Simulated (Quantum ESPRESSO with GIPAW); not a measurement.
# Parts of the ¹⁹F shielding in MgF₂

MgF₂, monoclinic, space group C2/m (No. 12). Shieldings were computed by the GIPAW method with PBEsol in Quantum ESPRESSO, after the atoms had been relaxed in the given cell. The method adds up four parts: the currents of the core electrons, of the valence electrons as smooth waves, and two corrections for what these waves miss close to the nucleus, one diamagnetic and one paramagnetic.

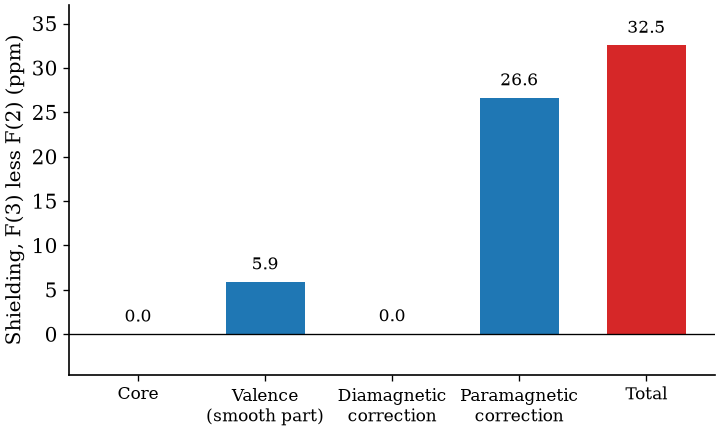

| site | neighbours | core | valence | diamagnetic corr. | paramagnetic corr. | shielding (ppm) |
| --- | --- | --- | --- | --- | --- | --- |
| F(2) | three Mg at 2.00 to 2.01 Å | 305.8 | 106.0 | 43.5 | −90.5 | 364.8 |
| F(1) | two Mg at 1.88 Å | 305.8 | 111.6 | 43.5 | −65.2 | 395.7 |
| F(3) | two Mg at 1.89 Å | 305.8 | 111.9 | 43.5 | −63.8 | 397.4 |

F(3) is shielded by 32.5 ppm more than F(2). Most of this, 26.6 ppm, comes from the paramagnetic correction. The core part is that of the free atom and so the same on both. Paramagnetic currents need empty states that the field can mix in, so they answer to bonding far more than diamagnetic ones do. MgF₂ normally takes another structure (P4₂/mnm).

Measured cost of this study's runs, whether or not they are used above (PBEsol, MgF2, 6 atoms, k-mesh 5×5×4, cutoff 65 Ry), all on 4 MPI ranks of Arm Neoverse V2, shared host:

| program | run | wall time |
| --- | --- | --- |
| Quantum ESPRESSO's pw.x | SCF | 37 s |
| Quantum ESPRESSO's gipaw.x | NMR shieldings | 15 min |

Each time is that of one step. Some steps read the files of earlier runs, which need not all be listed here.

[This study's Quantum ESPRESSO runs used a patched development version (8.0dev).]
